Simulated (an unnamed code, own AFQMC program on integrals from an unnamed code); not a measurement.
# CHAlGa (doublet): quantum Monte Carlo beside coupled cluster at distance C2–Ga3 = 1.908 Å, cc-pVDZ

Aim: compute CHAlGa (doublet) with auxiliary-field quantum Monte Carlo on the same integrals as coupled cluster, and set the energies side by side.

Program: unnamed code, Gaussian basis, and an in-house AFQMC program on its integrals; all values are calculated. Level of theory: cc-pVDZ, frozen cores. These are calculated values, not measurements.

To be run: PBE (unrestricted); r2SCAN (unrestricted); PBE0 (unrestricted); B3LYP (unrestricted); wB97M-V (unrestricted); B2PLYP (unrestricted); CCSD(T) on UHF; CCSDT(Q) on UHF; Phaseless AFQMC, CISD trial on UHF; Phaseless AFQMC, single-determinant trial on UHF; Free-projection AFQMC, CISD trial on UHF.

### 1 The geometry

The geometry derives from a PBE0/def2-TZVP stationary point (not a proven minimum). One bond is set to the value named and the two fragments are kept rigid. No spin-orbit coupling is included. The filled d shell of Ga may be among the frozen orbitals whatever the setting's name suggests.

4 atoms, charge 0, spin multiplicity 2.

Atoms are counted from 1 here; the program's logs count them from 0.

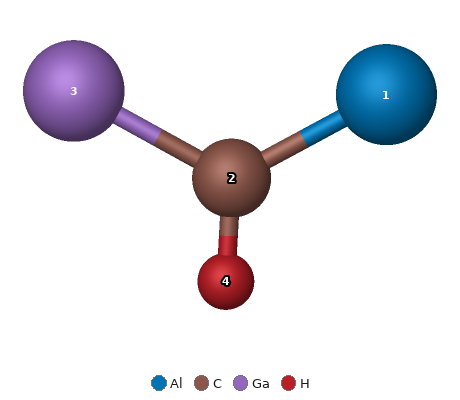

The geometry (aluminium blue, carbon brown, gallium purple, hydrogen red); atoms are numbered from 1 in the order of the file.

### 2 PBE (unrestricted)

Input file in.yaml:

```yaml
crystal:
  periodic: [false, false, false]
  atoms:
    - {symbol: Al, position_ang: [0.000000, -0.223190, 2.288777]}
    - {symbol: C, position_ang: [0.000000, 0.756460, 0.702219]}
    - {symbol: Ga, position_ang: [0.000000, -0.070755, -1.016840]}
    - {symbol: H, position_ang: [0.000000, 1.854907, 0.702710]}
basis:
  gaussian: {orbitals: cc-pVDZ}
magnetization: {spin_polarized: true, initial_magnetization: 1}
hamiltonian: {xc: {name: PBE}}
output: {orbitals: {seedname: orbitals}}
```

Launch:

```sh
> dft run in.yaml --threads 1 --pin off --events-out ev --progress --plain --max-ram 1382MiB
```

The log of the run:

```text
Functional definition: PBE
  name "PBE"
  cite "Perdew, Burke & Ernzerhof, Phys. Rev. Lett. 77, 3865 (1996) doi:10.1103/PhysRevLett.77.3865"
  parent pbe
  parameter kappa = 0.804
  parameter beta = 0.06672455060314922
  exchange = pbe_x(kappa = kappa, mu = beta*pi^2/3)
  correlation = pbe_c(beta = beta)
869 factors; their error is unknown
mean field evaluation 1: about -59993.1456 eV, gradient 5.6e1 eV
mean field evaluation 2: about -59877.8866 eV, gradient 9.5e1 eV
mean field evaluation 4: about -59979.1575 eV, gradient 4.9e1 eV
mean field evaluation 8: about -60011.8196 eV, gradient 4.0e-1 eV
mean field evaluation 16: about -60011.7896 eV, gradient 6.9e-4 eV
mean field evaluation 32: about -60010.7270 eV, gradient 1.7e0 eV
mean field -60011.78960336 eV, -2205.3925904715 hartree, gradient 2.1e-5 eV, S^2 0.759977; 6 other end points of the search recorded, 0 dependent functions left out
reference -60011.78963576 eV, -2205.3925916622 hartree; 26, 25 occupied and 38, 39 virtual orbitals, 869 factors
Total energy: -60011.78963576 eV, -2205.3925916622 hartree
```

Wall time 5 s (1 thread of Intel Xeon Platinum 8488C (Sapphire Rapids), shared host).

From the report: ⟨S²⟩ of the determinant 0.760 (pure doublet: 0.75).

### 3 r2SCAN (unrestricted)

Edit in.yaml of step 2 so:

```diff
@@ -10,3 +10,2 @@
 magnetization: {spin_polarized: true, initial_magnetization: 1}
-hamiltonian: {xc: {name: PBE}}
-output: {orbitals: {seedname: orbitals}}
+hamiltonian: {xc: {name: r2SCAN}}
```

The command is unchanged.

The log of the run:

```text
Functional definition: r2SCAN
  name "r2SCAN"
  cite "Furness, Kaplan, Ning, Perdew & Sun, J. Phys. Chem. Lett. 11, 8208 (2020) doi:10.1021/acs.jpclett.0c02405"
  cite "Furness, Kaplan, Ning, Perdew & Sun, J. Phys. Chem. Lett. 11, 9248 (2020) doi:10.1021/acs.jpclett.0c03077"
  parent r2scan
  parameter k0 = 0.174
  parameter k1 = 0.065
  parameter a1 = 4.9479
  exchange = r2scan_x(k0 = k0, k1 = k1, a1 = a1)
  correlation = r2scan_c
869 factors; their error is unknown
mean field evaluation 1: about -60007.3670 eV, gradient 5.1e1 eV
mean field evaluation 2: about -59913.1327 eV, gradient 8.9e1 eV
mean field evaluation 4: about -60003.8968 eV, gradient 3.8e1 eV
mean field evaluation 8: about -60022.9067 eV, gradient 9.5e-1 eV
mean field evaluation 16: about -60022.8876 eV, gradient 3.2e-3 eV
mean field evaluation 32: about -60022.2301 eV, gradient 6.4e-2 eV
mean field -60022.88761567 eV, -2205.8004349015 hartree, gradient 1.9e-5 eV, S^2 0.783958; 5 other end points of the search recorded, 0 dependent functions left out
reference -60022.88762974 eV, -2205.8004354185 hartree; 26, 25 occupied and 38, 39 virtual orbitals, 869 factors
Total energy: -60022.88762974 eV, -2205.8004354185 hartree
```

Wall time 12 s (1 thread of Intel Xeon Platinum 8488C (Sapphire Rapids), shared host).

From the report: ⟨S²⟩ of the determinant 0.784 (pure doublet: 0.75).

### 4 PBE0 (unrestricted)

Edit in.yaml of step 3 so:

```diff
@@ -10,2 +10,3 @@
 magnetization: {spin_polarized: true, initial_magnetization: 1}
-hamiltonian: {xc: {name: r2SCAN}}
+hamiltonian: {xc: {name: PBE0}}
+output: {orbitals: {seedname: orbitals}}
```

Launched as before.

The log of the run:

```text
Functional definition: PBE0
  name "PBE0"
  cite "Adamo & Barone, J. Chem. Phys. 110, 6158 (1999) doi:10.1063/1.478522"
  cite "Perdew, Burke & Ernzerhof, Phys. Rev. Lett. 77, 3865 (1996) doi:10.1103/PhysRevLett.77.3865"
  parent pbe
  parameter a = 0.25
  parameter kappa = 0.804
  parameter beta = 0.06672455060314922
  exchange = (1 - a)*pbe_x(kappa = kappa, mu = beta*pi^2/3) + a*exact_x
  correlation = pbe_c(beta = beta)
683 factors; integrals over basis functions are off by at most 7.9e-4 eV
mean field evaluation 1: about -60000.8699 eV, gradient 4.6e1 eV
mean field evaluation 2: about -59942.4920 eV, gradient 8.1e1 eV
mean field evaluation 4: about -60010.0662 eV, gradient 1.7e1 eV
mean field evaluation 8: about -60013.3064 eV, gradient 7.7e-1 eV
mean field evaluation 16: about -60013.3462 eV, gradient 2.9e-3 eV
mean field evaluation 32: about -60013.2362 eV, gradient 6.1e-1 eV
mean field -60013.34622368 eV, -2205.4497952130 hartree, gradient 1.1e-5 eV, S^2 0.773590; 3 other end points of the search recorded, 0 dependent functions left out
reference -60013.34624801 eV, -2205.4497961071 hartree; 26, 25 occupied and 38, 39 virtual orbitals, 683 factors
Total energy: -60013.34624801 eV, -2205.4497961071 hartree
```

It took 3.8 s on 1 thread of Intel Xeon Platinum 8488C (Sapphire Rapids), shared host.

From the report: ⟨S²⟩ of the determinant 0.774 (pure doublet: 0.75).

### 5 B3LYP (unrestricted)

Edit in.yaml of step 4 so:

```diff
@@ -10,3 +10,2 @@
 magnetization: {spin_polarized: true, initial_magnetization: 1}
-hamiltonian: {xc: {name: PBE0}}
-output: {orbitals: {seedname: orbitals}}
+hamiltonian: {xc: {name: B3LYP}}
```

The command is unchanged.

The log of the run:

```text
Functional definition: B3LYP
  name "B3LYP"
  cite "Stephens, Devlin, Chabalowski & Frisch, J. Phys. Chem. 98, 11623 (1994) doi:10.1021/j100096a001"
  cite "Becke, Phys. Rev. A 38, 3098 (1988) doi:10.1103/PhysRevA.38.3098"
  cite "Lee, Yang & Parr, Phys. Rev. B 37, 785 (1988) doi:10.1103/PhysRevB.37.785"
  cite "Vosko, Wilk & Nusair, Can. J. Phys. 58, 1200 (1980) doi:10.1139/p80-159"
  parameter a0 = 0.2
  parameter ax = 0.72
  parameter ac = 0.81
  exchange = (1 - a0 - ax)*slater_x + ax*b88_x + a0*exact_x
  correlation = (1 - ac)*vwn_rpa_c + ac*lyp_c
683 factors; integrals over basis functions are off by at most 7.9e-4 eV
mean field evaluation 1: about -60011.9883 eV, gradient 5.1e1 eV
mean field evaluation 2: about -59934.1896 eV, gradient 8.7e1 eV
mean field evaluation 4: about -60020.0419 eV, gradient 2.4e1 eV
mean field evaluation 8: about -60026.6755 eV, gradient 3.5e-1 eV
mean field evaluation 16: about -60026.6992 eV, gradient 9.7e-4 eV
mean field evaluation 32: about -60026.6877 eV, gradient 9.7e-1 eV
mean field -60026.69923879 eV, -2205.9405094673 hartree, gradient 5.9e-6 eV, S^2 0.763701; 1 other end points of the search recorded, 0 dependent functions left out
reference -60026.69944275 eV, -2205.9405169627 hartree; 26, 25 occupied and 38, 39 virtual orbitals, 683 factors
Total energy: -60026.69944275 eV, -2205.9405169627 hartree
```

Run time: 3.2 s. Hardware: 1 thread of Intel Xeon Platinum 8488C (Sapphire Rapids), shared host.

From the report: ⟨S²⟩ of the determinant 0.764 (pure doublet: 0.75).

### 6 wB97M-V (unrestricted)

Edit in.yaml of step 5 so:

```diff
@@ -10,2 +10,3 @@
 magnetization: {spin_polarized: true, initial_magnetization: 1}
-hamiltonian: {xc: {name: B3LYP}}
+hamiltonian: {xc: {name: wB97M-V}}
+output: {orbitals: {seedname: orbitals}}
```

Launched as before.

The log of the run:

```text
Functional definition: wB97M-V
  name "wB97M-V"
  cite "Mardirossian & Head-Gordon, J. Chem. Phys. 144, 214110 (2016) doi:10.1063/1.4952647"
  cite "Becke, J. Chem. Phys. 107, 8554 (1997) doi:10.1063/1.475007"
  cite "Vydrov & Van Voorhis, J. Chem. Phys. 133, 244103 (2010) doi:10.1063/1.3521275"
  # Of w^i u^j: cxij and so on, Table III.
  parameter omega = 0.3/bohr
  parameter cx = 0.15
  parameter cx01 = 1.007
  parameter cx10 = 0.259
  parameter css00 = 0.443
  parameter css04 = -1.437
  parameter css10 = -4.535
  parameter css20 = -3.390
  parameter css43 = 4.278
  parameter cos00 = 1.000
  parameter cos10 = 1.358
  parameter cos20 = 2.924
  parameter cos21 = -8.812
  parameter cos60 = -1.390
  parameter cos61 = 9.142
  parameter b = 6.0
  parameter c = 0.01
  gx(w, u) = 1 - cx + cx01*u + cx10*w
  gss(w, u) = css00 + css04*u^4 + css10*w + css20*w^2 + css43*w^4*u^3
  gos(w, u) = cos00 + cos10*w + (cos20 + cos21*u)*w^2 + (cos60 + cos61*u)*w^6
  exchange = spin_sum(e_x_unif_sr(omega)*gx(b97_w, b97_u_x)) + cx*exact_x_sr(omega) + exact_x_lr(omega)
  correlation = spin_sum(e_c_pw_mod_same_spin*gss(b97_w, b97_u_same))
      + integral(e_c_pw_mod_opposite_spin*gos(b97_w_opposite, b97_u_opposite)) + vv10(b, c)
683 factors; integrals over basis functions are off by at most 7.9e-4 eV
207 factors; integrals over basis functions are off by at most 1.1e-5 eV
mean field evaluation 1: about -60013.1025 eV, gradient 3.7e1 eV
mean field evaluation 2: about -60006.6233 eV, gradient 4.6e1 eV
mean field evaluation 4: about -60020.9464 eV, gradient 6.0e-1 eV
mean field evaluation 8: about -60020.9732 eV, gradient 1.3e-1 eV
mean field evaluation 16: about -60020.9750 eV, gradient 9.4e-3 eV
mean field evaluation 32: about -60020.9750 eV, gradient 1.2e-5 eV
mean field -60020.97501292 eV, -2205.7301480468 hartree, gradient 1.2e-5 eV, S^2 0.766848; 3 other end points of the search recorded, 0 dependent functions left out
reference -60020.97505017 eV, -2205.7301494158 hartree; 26, 25 occupied and 38, 39 virtual orbitals, 683 factors
Total energy: -60020.97505017 eV, -2205.7301494158 hartree
```

It took 17 s on 1 thread of Intel Xeon Platinum 8488C (Sapphire Rapids), shared host; peak memory 0.32 GiB.

From the report: ⟨S²⟩ of the determinant 0.767 (pure doublet: 0.75).

### 7 B2PLYP (unrestricted)

Edit in.yaml of step 6 so:

```diff
@@ -10,3 +10,3 @@
 magnetization: {spin_polarized: true, initial_magnetization: 1}
-hamiltonian: {xc: {name: wB97M-V}}
-output: {orbitals: {seedname: orbitals}}
+hamiltonian: {xc: {name: B2PLYP}}
+correlation: {electrons: outside_noble_gas}
```

Same command.

The log of the run:

```text
Functional definition: B2PLYP
  name "B2PLYP"
  cite "Grimme, J. Chem. Phys. 124, 034108 (2006) doi:10.1063/1.2148954"
  cite "Becke, Phys. Rev. A 38, 3098 (1988) doi:10.1103/PhysRevA.38.3098"
  cite "Lee, Yang & Parr, Phys. Rev. B 37, 785 (1988) doi:10.1103/PhysRevB.37.785"
  parameter a = 0.53
  parameter c = 0.27
  exchange = (1 - a)*b88_x + a*exact_x
  correlation = (1 - c)*lyp_c + c*(mp2_os + mp2_ss)
683 factors; integrals over basis functions are off by at most 7.9e-4 eV
mean field evaluation 1: about -59998.1929 eV, gradient 3.8e1 eV
mean field evaluation 2: about -59998.2110 eV, gradient 3.8e1 eV
mean field evaluation 4: about -60006.4856 eV, gradient 5.3e0 eV
mean field evaluation 8: about -60006.7618 eV, gradient 6.4e-1 eV
mean field evaluation 16: about -60006.7767 eV, gradient 7.1e-3 eV
mean field evaluation 32: about -60006.7767 eV, gradient 3.9e-6 eV
mean field evaluation 64: about -59997.8920 eV, gradient 8.3e0 eV
mean field evaluation 96: about -60000.8967 eV, gradient 5.0e-1 eV
mean field evaluation 128: about -60006.6069 eV, gradient 4.0e-1 eV
mean field -60006.77666419 eV, -2205.2083683548 hartree, gradient 3.9e-6 eV, S^2 0.791970; 7 other end points of the search recorded, 0 dependent functions left out
20 core orbitals not correlated: weight in the atoms' cores, before any rotation towards them, 0.992 or more for the frozen orbitals, at most 0.009 for the correlated occupied ones
reference -60006.77679342 eV, -2205.2083731039 hartree; 6, 5 occupied and 38, 39 virtual orbitals, 683 factors
second order -8.10153064 eV of doubles, -0.00000000 eV of singles
Total energy: -60008.96420669 eV, -2205.2887590590 hartree
```

Wall time 16 s (1 thread of Intel Xeon Platinum 8488C (Sapphire Rapids), shared host); peak memory 0.25 GiB.

From the report: ⟨S²⟩ of the determinant 0.792 (pure doublet: 0.75).

### 8 CCSD(T) on UHF

Edit in.yaml of step 7 so:

```diff
@@ -10,3 +10,2 @@
 magnetization: {spin_polarized: true, initial_magnetization: 1}
-hamiltonian: {xc: {name: B2PLYP}}
-correlation: {electrons: outside_noble_gas}
+correlation: {method: ccsd_t, electrons: outside_noble_gas, hamiltonian_folder: ham}
```

The command is unchanged.

The log of the run:

```text
Functional definition: HF
  name "HF"
  cite "Fock, Z. Phys. 61, 126 (1930) doi:10.1007/BF01340294"
  parent pbe
  exchange = exact_x
  correlation = 0
683 factors; integrals over basis functions are off by at most 7.9e-4 eV
mean field evaluation 1: about -59955.7480 eV, gradient 2.5e1 eV
mean field evaluation 2: about -59955.7732 eV, gradient 2.5e1 eV
mean field evaluation 4: about -59959.9131 eV, gradient 2.3e0 eV
mean field evaluation 8: about -59960.0594 eV, gradient 3.7e-1 eV
mean field evaluation 16: about -59960.0883 eV, gradient 5.1e-5 eV
mean field evaluation 32: about -59960.3523 eV, gradient 1.9e-6 eV
mean field evaluation 64: about -59960.0883 eV, gradient 8.5e-4 eV
mean field evaluation 96: about -59960.2845 eV, gradient 9.7e-2 eV
mean field evaluation 128: about -59960.0883 eV, gradient 2.2e-5 eV
mean field evaluation 160: about -59960.0291 eV, gradient 6.5e-1 eV
mean field evaluation 192: about -59960.2314 eV, gradient 9.7e-1 eV
mean field evaluation 224: about -59958.5173 eV, gradient 1.6e1 eV
mean field evaluation 256: about -59960.2774 eV, gradient 8.8e-2 eV
mean field evaluation 288: about -59960.3474 eV, gradient 1.1e-1 eV
mean field evaluation 320: about -59958.2003 eV, gradient 4.9e-1 eV
mean field evaluation 352: about -59958.1941 eV, gradient 2.5e0 eV
mean field evaluation 384: about -59958.0607 eV, gradient 9.2e-1 eV
mean field evaluation 416: about -59957.1596 eV, gradient 6.4e-1 eV
mean field evaluation 448: about -59954.0987 eV, gradient 1.3e1 eV
mean field evaluation 480: about -59958.0964 eV, gradient 9.6e-2 eV
mean field evaluation 512: about -59958.2159 eV, gradient 4.8e-3 eV
mean field evaluation 544: about -59957.2469 eV, gradient 7.4e-1 eV
mean field evaluation 576: about -59957.0748 eV, gradient 2.2e-1 eV
mean field evaluation 608: about -59957.1040 eV, gradient 5.2e-2 eV
mean field evaluation 640: about -59956.7705 eV, gradient 2.4e-3 eV
mean field evaluation 672: about -59956.7877 eV, gradient 1.1e-3 eV
mean field evaluation 704: about -59956.6690 eV, gradient 8.4e-2 eV
mean field evaluation 736: about -59956.5712 eV, gradient 6.7e-2 eV
mean field evaluation 768: about -59956.5482 eV, gradient 4.1e-3 eV
mean field evaluation 800: about -59956.2935 eV, gradient 1.8e-3 eV
mean field evaluation 832: about -59955.8221 eV, gradient 1.7e-3 eV
mean field evaluation 864: about -59955.7877 eV, gradient 5.3e-3 eV
mean field evaluation 896: about -59955.5181 eV, gradient 5.5e-1 eV
mean field evaluation 928: about -59956.8316 eV, gradient 7.8e-1 eV
mean field evaluation 960: about -59955.5509 eV, gradient 7.6e-2 eV
mean field evaluation 992: about -59955.1654 eV, gradient 9.8e-1 eV
mean field evaluation 1024: about -59960.2824 eV, gradient 5.9e-2 eV
mean field evaluation 1056: about -59958.0970 eV, gradient 1.3e-1 eV
mean field evaluation 1088: about -59958.2159 eV, gradient 2.8e-3 eV
mean field evaluation 1120: about -59958.0858 eV, gradient 4.4e-3 eV
mean field evaluation 1152: about -59958.0338 eV, gradient 3.6e0 eV
mean field evaluation 1184: about -59956.8921 eV, gradient 2.2e0 eV
mean field evaluation 1216: about -59956.7863 eV, gradient 1.2e-1 eV
mean field evaluation 1248: about -59957.1045 eV, gradient 5.3e-3 eV
mean field evaluation 1280: about -59956.8411 eV, gradient 2.1e-3 eV
mean field evaluation 1312: about -59957.4268 eV, gradient 6.2e-3 eV
mean field evaluation 1344: about -59956.6939 eV, gradient 3.2e0 eV
mean field evaluation 1376: about -59960.0830 eV, gradient 2.0e-1 eV
mean field evaluation 1408: about -59958.0971 eV, gradient 4.1e-2 eV
mean field evaluation 1440: about -59958.4304 eV, gradient 1.7e-2 eV
mean field evaluation 1472: about -59958.2159 eV, gradient 7.9e-3 eV
mean field evaluation 1504: about -59957.0608 eV, gradient 2.0e0 eV
mean field evaluation 1536: about -59958.1384 eV, gradient 2.9e0 eV
mean field evaluation 1568: about -59955.8544 eV, gradient 1.2e0 eV
mean field evaluation 1600: about -59958.1919 eV, gradient 8.7e0 eV
mean field evaluation 1632: about -59958.8773 eV, gradient 6.5e0 eV
mean field evaluation 1664: about -59958.0972 eV, gradient 3.1e-4 eV
mean field -59960.35231553 eV, -2203.5023050091 hartree, gradient 2.9e-6 eV, S^2 1.066420; 27 other end points of the search recorded, 0 dependent functions left out
determinant -59960.35231553 eV, -2203.5023050091 hartree, with singles and doubles -59966.83281206 eV, -2203.7404588640 hartree
determinant -59960.28701009 eV, -2203.4999050786 hartree, with singles and doubles -59966.73917190 eV, -2203.7370176518 hartree
determinant -59960.27620737 eV, -2203.4995080859 hartree, with singles and doubles -59966.74715081 eV, -2203.7373108713 hartree
determinant -59960.08834956 eV, -2203.4926044387 hartree, with singles and doubles -59967.00389146 eV, -2203.7467459159 hartree
determinant -59958.91082815 eV, -2203.4493313251 hartree, with singles and doubles -59964.73362291 eV, -2203.6633150855 hartree
determinant -59958.71957747 eV, -2203.4423029921 hartree, with singles and doubles -59964.64515272 eV, -2203.6600638663 hartree
determinant -59958.43045109 eV, -2203.4316777938 hartree, with singles and doubles -59965.55602591 eV, -2203.6935378385 hartree
determinant -59958.21587113 eV, -2203.4237921255 hartree, with singles and doubles -59964.53113103 eV, -2203.6558736465 hartree
determinant -59958.09722256 eV, -2203.4194318711 hartree, with singles and doubles -59964.64766035 eV, -2203.6601560198 hartree
determinant -59958.08580012 eV, -2203.4190121042 hartree, with singles and doubles -59964.39840718 eV, -2203.6509961348 hartree
determinant -59958.04771285 eV, -2203.4176124227 hartree, with singles and doubles -59964.39038586 eV, -2203.6507013569 hartree
determinant -59957.47329265 eV, -2203.3965028700 hartree, with singles and doubles -59963.90346888 eV, -2203.6328074879 hartree
determinant -59957.42679760 eV, -2203.3947942082 hartree, with singles and doubles -59964.08476074 eV, -2203.6394698409 hartree
determinant -59957.29429536 eV, -2203.3899248409 hartree, with singles and doubles -59963.78024436 eV, -2203.6282790702 hartree
determinant -59957.10446511 eV, -2203.3829487076 hartree, with singles and doubles -59963.72351738 eV, -2203.6261943920 hartree
determinant -59957.09712165 eV, -2203.3826788406 hartree, with singles and doubles -59964.01088674 eV, -2203.6367550214 hartree
determinant -59960.35231553 eV, -2203.5023050091 hartree, with singles and doubles -59966.93640491 eV, -2203.7442658311 hartree
determinant -59960.28701009 eV, -2203.4999050786 hartree, with singles and doubles -59966.74540856 eV, -2203.7372468446 hartree
determinant -59960.27620737 eV, -2203.4995080859 hartree, with singles and doubles -59966.74769984 eV, -2203.7373310476 hartree
determinant -59960.08834956 eV, -2203.4926044387 hartree, with singles and doubles -59967.00821260 eV, -2203.7469047149 hartree
20 core orbitals not correlated: weight in the atoms' cores, before any rotation towards them, 0.993 or more for the frozen orbitals, at most 0.006 for the correlated occupied ones
reference -59960.08834956 eV, -2203.4926044387 hartree; 6, 5 occupied and 38, 39 virtual orbitals, 683 factors
second order -5.96188589 eV of doubles, -0.00000000 eV of singles
cycle   1  -6.91986281 eV  change    2.2e-7 eV  update   5.0e-6
perturbative correction -0.36827965 eV, -0.0135340275 hartree
Total energy: -59967.37649202 eV, -2203.7604387341 hartree
```

It took 45 s on 1 thread of Intel Xeon Platinum 8488C (Sapphire Rapids), shared host.

From the report: ⟨S²⟩ of the determinant 0.961 (pure doublet: 0.75); correlation -7.2881 eV; T1 0.051; largest double amplitude 0.08.

This run also writes the integrals to the folder ham.

[end of part 1 of 2]
